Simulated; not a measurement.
# SiP (sextet): correlated methods under varied settings

Aim: run SiP (sextet) at one geometry under a spread of methods and options, and see what each costs and gives.

Computed with an electronic-structure code, Gaussian basis. Level: the settings change from run to run.

15 further runs of the same task are left out: 9 that didn't finish, 6 set aside as unsound or not needed.

### Step 1. What is computed

The geometry is a PBE0/def2-TZVP stationary point (not a proven minimum) of the parent state, kept for this charge and spin.

2 atoms, charge 0, spin multiplicity 6.

Atoms are counted from 1 here; the program's logs count them from 0.

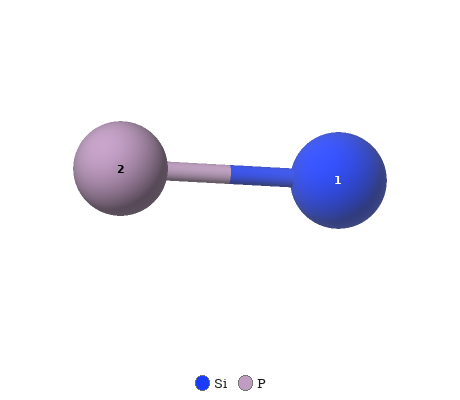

The structure; silicon blue, phosphorus pink; atoms are numbered from 1 in the order of the file.

### Step 2. CASCI(9,8)/def2-SVP

in.yaml reads:

```yaml
crystal:
  periodic: [false, false, false]
  atoms:
    - {symbol: Si, position_ang: [0.000000, 0.000000, 0.000000]}
    - {symbol: P, position_ang: [0.000000, 0.000000, 2.343000]}
basis:
  gaussian: {orbitals: def2-SVP}
magnetization: {spin_polarized: false, initial_magnetization: 5}
correlation: {active_space: {window: {electrons: 9, orbitals: 8}, fixed_orbitals: true}}
scf: {lower_state_search: off}
output: {forces: true}
```

Launch:

```bash
dft run in.yaml --threads 1 --pin off --events-out ev --progress --plain --max-ram 2393MiB
```

Output:

```text
Functional definition: HF
  name "HF"
  cite "Fock, Z. Phys. 61, 126 (1930) doi:10.1007/BF01340294"
  parent pbe
  exchange = exact_x
  correlation = 0
these checks for a lower state are left out or cut short: starts, cluster_reference, orbital_swaps, neighbouring_geometries, increment
326 factors; integrals over basis functions are off by at most 1.3e-3 eV
mean field evaluation 1: about -17124.3132 eV, gradient 8.1e0 eV
mean field evaluation 2: about -17124.3168 eV, gradient 8.1e0 eV
mean field evaluation 4: about -17124.9989 eV, gradient 8.4e-1 eV
mean field evaluation 8: about -17125.0434 eV, gradient 2.8e-1 eV
mean field -17125.05200611 eV, -629.3340534475 hartree, gradient 2.1e-6 eV, S^2 8.750000; 0 other end points of the search recorded, 0 dependent functions left out
reference -17125.05200611 eV, -629.3340534475 hartree; 17, 12 occupied and 19, 24 virtual orbitals, 326 factors
state -17125.45461565 eV, -629.3488490751 hartree
the calculation of the forces begins
mean field evaluation 16: about -17125.0520 eV, gradient 2.1e-6 eV
Total energy: -17125.45461565 eV, -629.3488490751 hartree
Atom 0 at     0.000000     0.000000     0.000000 Å, force     0.000000     0.000000    -1.620173 eV/Å
Atom 1 at     0.000000     0.000000     2.343000 Å, force    -0.000000     0.000000     1.620173 eV/Å
Dipole moment:     0.000000    -0.000000     0.179115 e Å
Checks for a lower state left out: starts, cluster_reference, orbital_swaps, neighbouring_geometries, increment
```

It took 0.72 s on 1 thread of Intel Xeon Platinum 8259CL at 2.50GHz, shared host.

From the report: 64 determinants; active occupations 1.99, 1.97, 1.00, 1.00, 1.00, 1.00, 1.00, 0.03.

### Step 3. CCSD/def2-SVP

in.yaml reads:

```yaml
crystal:
  periodic: [false, false, false]
  atoms:
    - {symbol: Si, position_ang: [0.000000, 0.000000, 0.000000]}
    - {symbol: P, position_ang: [0.000000, 0.000000, 2.343000]}
basis:
  gaussian: {orbitals: def2-SVP}
magnetization: {spin_polarized: true, initial_magnetization: 5}
hamiltonian: {xc: {name: B3LYP}}
correlation: {method: ccsd, electrons: all, diis_vectors: 1}
scf: {lower_state_search: off}
```

Launched as before.

Output (excerpt; [...] marks lines left out):

```text
Functional definition: B3LYP
  name "B3LYP"
  cite "Stephens, Devlin, Chabalowski & Frisch, J. Phys. Chem. 98, 11623 (1994) doi:10.1021/j100096a001"
  cite "Becke, Phys. Rev. A 38, 3098 (1988) doi:10.1103/PhysRevA.38.3098"
  cite "Lee, Yang & Parr, Phys. Rev. B 37, 785 (1988) doi:10.1103/PhysRevB.37.785"
  cite "Vosko, Wilk & Nusair, Can. J. Phys. 58, 1200 (1980) doi:10.1139/p80-159"
[...]
326 factors; integrals over basis functions are off by at most 1.3e-3 eV
[...]
mean field -17155.79505636 eV, -630.4638397057 hartree, gradient 5.8e-6 eV, S^2 8.752499; 0 other end points of the search recorded, 0 dependent functions left out
reference -17124.90683173 eV, -629.3287183873 hartree; 17, 12 occupied and 19, 24 virtual orbitals, 326 factors
second order -3.79624060 eV of doubles, -0.19673663 eV of singles
cycle   1  -4.46959671 eV  change   -4.8e-1 eV  update   5.7e-2
[...]
cycle  11  -4.64973078 eV  change    5.1e-6 eV  update   2.7e-5
Total energy: -17129.55656251 eV, -629.4995928418 hartree
Checks for a lower state left out: stability, starts, cluster_reference, orbital_swaps, neighbouring_geometries, increment
```

Run time: 1.3 s. Hardware: 1 thread of Intel Xeon Platinum 8259CL at 2.50GHz, shared host.

From the report: ⟨S²⟩ of the determinant 8.752 (pure sextet: 8.75); correlation -4.6497 eV; T1 0.007; largest double amplitude 0.09. The orbitals are Kohn-Sham ones, so correlation energy and T1 don't compare with those on Hartree-Fock orbitals.

### Step 4. CASSCF(5,7)/6-31G

in.yaml reads:

```yaml
crystal:
  periodic: [false, false, false]
  atoms:
    - {symbol: Si, position_ang: [0.000000, 0.000000, 0.000000]}
    - {symbol: P, position_ang: [0.000000, 0.000000, 2.343000]}
basis:
  gaussian: {orbitals: 6-31G, point_charges: [{charge: 1.00, position_ang: [2.588, -0.161, -0.908]}]}
magnetization: {spin_polarized: false, initial_magnetization: 5}
correlation: {active_space: {window: {electrons: 5, orbitals: 7}}}
output: {forces: true}
```

Same command.

Output:

```text
Functional definition: HF
  name "HF"
  cite "Fock, Z. Phys. 61, 126 (1930) doi:10.1007/BF01340294"
  parent pbe
  exchange = exact_x
  correlation = 0
280 factors; integrals over basis functions are off by at most 1.5e-4 eV
mean field evaluation 1: about -17129.0193 eV, gradient 9.2e0 eV
mean field evaluation 2: about -17129.0228 eV, gradient 9.2e0 eV
mean field evaluation 4: about -17130.0132 eV, gradient 9.1e-1 eV
mean field evaluation 8: about -17130.0464 eV, gradient 2.6e-2 eV
mean field -17130.04640555 eV, -629.5175942415 hartree, gradient 8.5e-6 eV, S^2 8.750000; 0 other end points of the search recorded, 0 dependent functions left out
reference -17130.04640555 eV, -629.5175942415 hartree; 17, 12 occupied and 9, 14 virtual orbitals, 280 factors
state -17130.08050787 eV, -629.5188474788 hartree
the calculation of the forces begins
Total energy: -17130.08050787 eV, -629.5188474788 hartree
Atom 0 at     0.000000     0.000000     0.000000 Å, force     0.931096    -0.057924    -3.401102 eV/Å
Atom 1 at     0.000000     0.000000     2.343000 Å, force     0.010627    -0.000661     3.061077 eV/Å
Dipole moment:    -0.458040     0.028495     0.836835 e Å
```

Wall time 3.2 s (1 thread of Intel Xeon Platinum 8259CL at 2.50GHz, shared host).

From the report: 21 determinants; active occupations 1.00, 1.00, 1.00, 1.00, 1.00, 0.00, 0.00.

### Step 5. HF/STO-3G

in.yaml reads:

```yaml
crystal:
  periodic: [false, false, false]
  atoms:
    - {symbol: Si, position_ang: [0.000000, 0.000000, 0.000000]}
    - {symbol: P, position_ang: [0.000000, 0.000000, 2.343000]}
basis:
  gaussian: {orbitals: STO-3G}
magnetization: {spin_polarized: false, initial_magnetization: 5}
hamiltonian: {xc: hf}
output: {forces: true, orbitals: {seedname: orbitals}}
```

Launched as before.

Output:

```text
Functional definition: HF
  name "HF"
  cite "Fock, Z. Phys. 61, 126 (1930) doi:10.1007/BF01340294"
  parent pbe
  exchange = exact_x
  correlation = 0
186 factors; integrals over basis functions are off by at most 6.9e-6 eV
mean field evaluation 1: about -16934.3700 eV, gradient 5.2e0 eV
mean field evaluation 2: about -16934.3837 eV, gradient 5.2e0 eV
mean field evaluation 4: about -16934.7634 eV, gradient 1.9e-1 eV
mean field evaluation 8: about -16934.7664 eV, gradient 8.8e-6 eV
mean field -16934.76635630 eV, -622.3411847971 hartree, gradient 8.7e-6 eV, S^2 8.750000; 0 other end points of the search recorded, 0 dependent functions left out
the calculation of the forces begins
reference -16934.76635630 eV, -622.3411847971 hartree; 17, 12 occupied and 1, 6 virtual orbitals, 186 factors
Total energy: -16934.76635630 eV, -622.3411847971 hartree
Atom 0 at     0.000000     0.000000     0.000000 Å, force    -0.000000     0.000000    -0.704896 eV/Å
Atom 1 at     0.000000     0.000000     2.343000 Å, force     0.000000    -0.000000     0.704896 eV/Å
Dipole moment:     0.000000     0.000000     0.162822 e Å
```

It took 0.18 s on 1 thread of Intel Xeon Platinum 8259CL at 2.50GHz, shared host.

### Step 6. HF/cc-pVDZ

in.yaml reads:

```yaml
crystal:
  periodic: [false, false, false]
  atoms:
    - {symbol: Si, position_ang: [0.000000, 0.000000, 0.000000]}
    - {symbol: P, position_ang: [0.000000, 0.000000, 2.343000]}
basis:
  gaussian: {orbitals: cc-pVDZ}
magnetization: {spin_polarized: true, initial_magnetization: 5}
hamiltonian: {xc: hf}
output: {orbitals: {seedname: orbitals}}
```

Same command.

Output:

```text
Functional definition: HF
  name "HF"
  cite "Fock, Z. Phys. 61, 126 (1930) doi:10.1007/BF01340294"
  parent pbe
  exchange = exact_x
  correlation = 0
377 factors; integrals over basis functions are off by at most 1.3e-3 eV
mean field evaluation 1: about -17129.9985 eV, gradient 6.1e0 eV
mean field evaluation 2: about -17130.1548 eV, gradient 6.3e0 eV
mean field evaluation 4: about -17130.6987 eV, gradient 1.2e0 eV
mean field evaluation 8: about -17130.8057 eV, gradient 2.2e-1 eV
mean field evaluation 16: about -17130.8103 eV, gradient 3.4e-5 eV
mean field -17130.81028411 eV, -629.5456662608 hartree, gradient 3.4e-5 eV, S^2 8.767928; 0 other end points of the search recorded, 0 dependent functions left out
reference -17130.81028411 eV, -629.5456662608 hartree; 17, 12 occupied and 19, 24 virtual orbitals, 377 factors
Total energy: -17130.81028411 eV, -629.5456662608 hartree
```

Wall time 0.42 s (1 thread of Intel Xeon Platinum 8259CL at 2.50GHz, shared host).

From the report: ⟨S²⟩ of the determinant 8.768 (pure sextet: 8.75).

### Step 7. CISD/aug-cc-pVDZ

in.yaml reads:

```yaml
crystal:
  periodic: [false, false, false]
  atoms:
    - {symbol: Si, position_ang: [0.000000, 0.000000, 0.000000]}
    - {symbol: P, position_ang: [0.000000, 0.000000, 2.343000]}
basis:
  gaussian: {orbitals: aug-cc-pVDZ, fitting: {mean_field: def2-universal-jkfit}}
magnetization: {spin_polarized: false, initial_magnetization: 5}
correlation: {active_space: {ras: {orbitals: [2, 5, 37], electrons: 9, max_holes: 2, max_particles: 2}, fixed_orbitals: true}}
```

Launched as before.

Output:

```text
Functional definition: HF
  name "HF"
  cite "Fock, Z. Phys. 61, 126 (1930) doi:10.1007/BF01340294"
  parent pbe
  exchange = exact_x
  correlation = 0
256 factors; integrals over basis functions are off by at most 1.8e-1 eV
mean field evaluation 1: about -17129.6767 eV, gradient 8.0e0 eV
mean field evaluation 2: about -17130.5194 eV, gradient 4.5e0 eV
mean field evaluation 4: about -17130.6893 eV, gradient 6.0e-1 eV
mean field evaluation 8: about -17130.7249 eV, gradient 9.1e-3 eV
mean field -17130.72491964 eV, -629.5425291743 hartree, gradient 1.7e-6 eV, S^2 8.750000; 0 other end points of the search recorded, 0 dependent functions left out
reference -17130.72491964 eV, -629.5425291743 hartree; 17, 12 occupied and 37, 42 virtual orbitals, 256 factors
state -17134.97765713 eV, -629.6988143946 hartree
Total energy: -17134.97765713 eV, -629.6988143946 hartree
```

Wall time 7 s (1 thread of Intel Xeon Platinum 8259CL at 2.50GHz, shared host).

From the report: 69,062 determinants.

### Step 8. CISD/cc-pVTZ-DK

in.yaml reads:

```yaml
crystal:
  periodic: [false, false, false]
  atoms:
    - {symbol: Si, position_ang: [0.000000, 0.000000, 0.000000]}
    - {symbol: P, position_ang: [0.000000, 0.000000, 2.343000]}
basis:
  gaussian: {orbitals: cc-pVTZ-DK}
magnetization: {spin_polarized: false, initial_magnetization: 5}
correlation: {active_space: {ras: {orbitals: [2, 5, 51], electrons: 9, max_holes: 2, max_particles: 2}, fixed_orbitals: true}}
```

The command is unchanged.

Output:

```text
Functional definition: HF
  name "HF"
  cite "Fock, Z. Phys. 61, 126 (1930) doi:10.1007/BF01340294"
  parent pbe
  exchange = exact_x
  correlation = 0
407 factors; integrals over basis functions are off by at most 8.5e-4 eV
mean field evaluation 1: about -17168.8263 eV, gradient 8.1e0 eV
mean field evaluation 2: about -17168.8331 eV, gradient 8.1e0 eV
mean field evaluation 4: about -17169.6415 eV, gradient 1.1e0 eV
mean field evaluation 8: about -17169.6812 eV, gradient 3.3e-1 eV
mean field evaluation 16: about -17169.6960 eV, gradient 1.9e-6 eV
mean field -17169.69601972 eV, -630.9746906867 hartree, gradient 1.9e-6 eV, S^2 8.750000; 2 other end points of the search recorded, 0 dependent functions left out
reference -17169.69601972 eV, -630.9746906867 hartree; 17, 12 occupied and 51, 56 virtual orbitals, 407 factors
state -17174.70785014 eV, -631.1588720577 hartree
Total energy: -17174.70785014 eV, -631.1588720577 hartree
Relativity: scalar
```

It took 14 s on 1 thread of Intel Xeon Platinum 8259CL at 2.50GHz, shared host.

From the report: 130,712 determinants.

### Step 9. CCSDT(Q)/6-31G*

in.yaml reads:

```yaml
crystal:
  periodic: [false, false, false]
  atoms:
    - {symbol: Si, position_ang: [0.000000, 0.000000, 0.000000]}
    - {symbol: P, position_ang: [0.000000, 0.000000, 2.343000]}
basis:
  gaussian: {orbitals: "6-31G*"}
magnetization: {spin_polarized: false, initial_magnetization: 5}
hamiltonian: {xc: {name: r2SCAN}}
correlation: {method: ccsdt_q, electrons: valence}
scf: {lower_state_search: light}
```

Launched as before.

Output (excerpt; [...] marks lines left out):

```text
Functional definition: r2SCAN
  name "r2SCAN"
  cite "Furness, Kaplan, Ning, Perdew & Sun, J. Phys. Chem. Lett. 11, 8208 (2020) doi:10.1021/acs.jpclett.0c02405"
  cite "Furness, Kaplan, Ning, Perdew & Sun, J. Phys. Chem. Lett. 11, 9248 (2020) doi:10.1021/acs.jpclett.0c03077"
  parent r2scan
[...]
585 factors; integrals over basis functions are off by at most 5.9e-8 eV
[...]
mean field -17158.19800432 eV, -630.5521464146 hartree, gradient 5.8e-6 eV, S^2 8.750000; 0 other end points of the search recorded, 0 dependent functions left out
10 core orbitals not correlated: weight in the atoms' cores, before any rotation towards them, 1.000 or more for the frozen orbitals, at most 0.000 for the correlated occupied ones
reference -17129.52158929 eV, -629.4983075997 hartree; 7, 2 occupied and 21, 26 virtual orbitals, 585 factors
second order -3.09625471 eV of doubles, -0.14103271 eV of singles
cycle   1  -3.74091435 eV  change   -5.0e-1 eV  update   6.6e-2
[...]
cycle  16  -4.07301889 eV  change    2.2e-7 eV  update   2.7e-7
perturbative correction -0.00628792 eV, -0.0002310767 hartree
Total energy: -17133.60089610 eV, -629.6482193599 hartree
```

It took 8 s on 1 thread of Intel Xeon Platinum 8259CL at 2.50GHz, shared host.

From the report: correlation -4.0793 eV; T1 0.019; largest double amplitude 0.10. The orbitals are Kohn-Sham ones, so correlation energy and T1 don't compare with those on Hartree-Fock orbitals.

### Step 10. CASSCF(5,6)/cc-pVDZ

in.yaml reads:

```yaml
crystal:
  periodic: [false, false, false]
  atoms:
    - {symbol: Si, position_ang: [0.000000, 0.000000, 0.000000]}
    - {symbol: P, position_ang: [0.000000, 0.000000, 2.343000]}
basis:
  gaussian: {orbitals: cc-pVDZ}
magnetization: {spin_polarized: false, initial_magnetization: 5}
correlation: {active_space: {window: {electrons: 5, orbitals: 6}}}
output: {forces: true}
```

The command is unchanged.

Output (excerpt; [...] marks lines left out):

```text
Functional definition: HF
  name "HF"
  cite "Fock, Z. Phys. 61, 126 (1930) doi:10.1007/BF01340294"
  parent pbe
[...]
377 factors; integrals over basis functions are off by at most 1.3e-3 eV
[...]
mean field -17130.66864269 eV, -629.5404610347 hartree, gradient 2.9e-6 eV, S^2 8.750000; 0 other end points of the search recorded, 0 dependent functions left out
reference -17130.66864269 eV, -629.5404610347 hartree; 17, 12 occupied and 19, 24 virtual orbitals, 377 factors
state -17130.66864269 eV, -629.5404610347 hartree
[...]
Total energy: -17130.66864269 eV, -629.5404610347 hartree
Atom 0 at     0.000000     0.000000     0.000000 Å, force    -0.000000    -0.000000    -1.247426 eV/Å
Atom 1 at     0.000000     0.000000     2.343000 Å, force     0.000000     0.000000     1.247426 eV/Å
Dipole moment:    -0.000000     0.000000     0.140430 e Å
```

It took 1.6 s on 1 thread of Intel Xeon Platinum 8259CL at 2.50GHz, shared host.

From the report: 6 determinants; active occupations 1.00, 1.00, 1.00, 1.00, 1.00, 0.00. With so small a space the active step adds no correlation: the energy is the mean field's.

### Step 11. The runs in one table

| level | correlated | functions | energy (eV) | time |
| --- | --- | --- | --- | --- |
| CASCI(9,8)/def2-SVP |  | 36 | -17125.4546 | 0.72 s |
| CCSD/def2-SVP (on B3LYP orbitals) | all | 36 | -17129.5566 | 1.3 s |
| CASSCF(5,7)/6-31G (beside a point charge) |  | 26 | -17130.0805 | 3.2 s |
| HF/STO-3G |  | 18 | -16934.7664 | 0.18 s |
| HF/cc-pVDZ |  | 36 | -17130.8103 | 0.42 s |
| CISD/aug-cc-pVDZ | outside noble gas | 54 | -17134.9777 | 7 s |
| CISD/cc-pVTZ-DK | valence | 68 | -17174.7079 | 14 s |
| CCSDT(Q)/6-31G* (on r2SCAN orbitals) | valence | 38 | -17133.6009 | 8 s |
| CASSCF(5,6)/cc-pVDZ |  | 36 | -17130.6686 | 1.6 s |

### Step 12. Results

| quantity | value |
| --- | --- |
| runs | 9 |
| quickest | HF/STO-3G, 0.18 s |
| slowest | CISD/cc-pVTZ-DK, 14 s |

What this shows: Total energies in different bases, with other cores or another treatment of relativity can't be set against each other. CISD/cc-pVTZ-DK took 75 times as long as HF/STO-3G; the jobs differ in more than the method.
